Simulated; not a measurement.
# Mn₃B₄: which moments are parallel?

Mn₃B₄ (space group Immm, No. 71). Collinear spins, LDA. Arrows show the moments; their direction in space is only a way to draw them. Other atoms are drawn small. Thin lines mark a cell that repeats in the calculation.

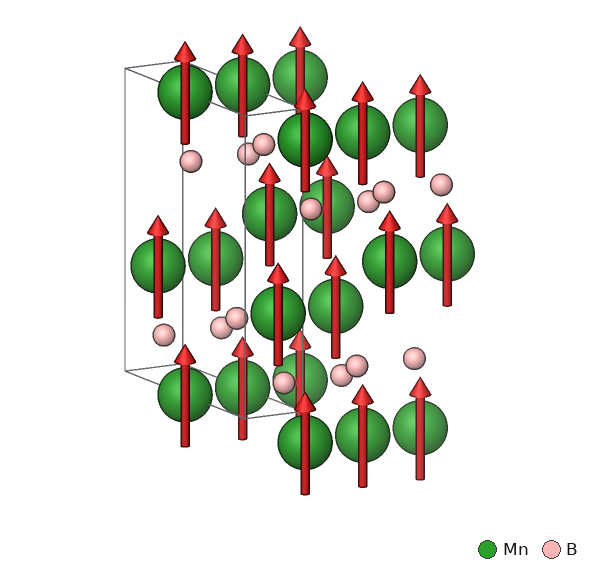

The Mn atoms carry 1.40 to 1.86 μB each, as the program attributes them to the atoms. All Mn moments point the same way: the order is ferromagnetic. One run doesn't tell whether another order has a lower energy.

The run (SCF, LDA, spin-polarised, Mn3B4, 7 atoms, k-mesh 20×20×20, cutoff 420 eV) took 2.2 min on 4 threads of Arm Neoverse V1, shared host.
